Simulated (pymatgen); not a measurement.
# Neutron powder lines of YbTlS₂

YbTlS₂ is trigonal, space group R3̄m (No. 166). The neutron powder pattern was calculated from the crystal structure from 1° to 50° for neutrons of 1 Å (kinematic theory, the nuclei alone scatter, the atoms at rest). Lines under 1 % of the strongest are left out.

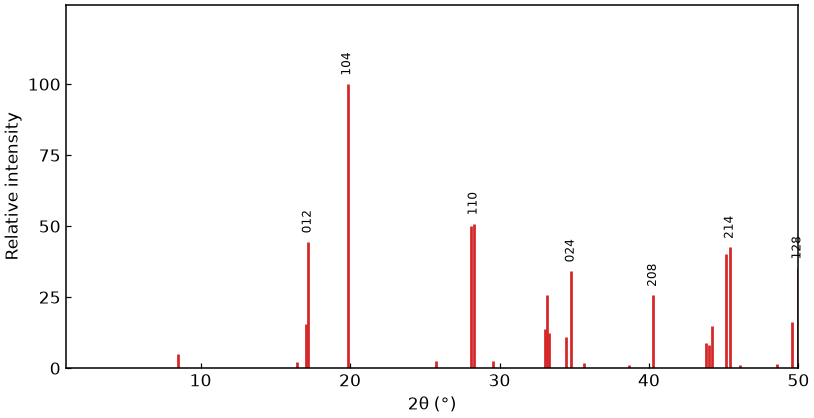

**(110) stands at 28.29° and (006) at 17.03°. What are a and c of this trigonal cell?** (110) gives a = d√(4(h² + hk + k²)/3) = 2.046 × 2.000 = 4.09 Å; (006) gives c = 6d = 6 × 3.376 = 20.26 Å.

**Which spacing of lattice planes gives the strongest line?** d = λ / (2 sin θ) = 1.0000 / (2 × sin 9.915°) = 2.904 Å; the planes are (104).

**Where would the line at 33.21° stand with neutrons of 1.8 Å?** The spacing stays at 1.750 Å, so sin θ = 1.8 / (2 × 1.750) = 0.5143 and 2θ = 61.9°.

Measured cost: 1.6 s on 1 thread of Intel Xeon 6975P-C (Granite Rapids), shared host (pymatgen, neutron powder pattern, YbTlS2).
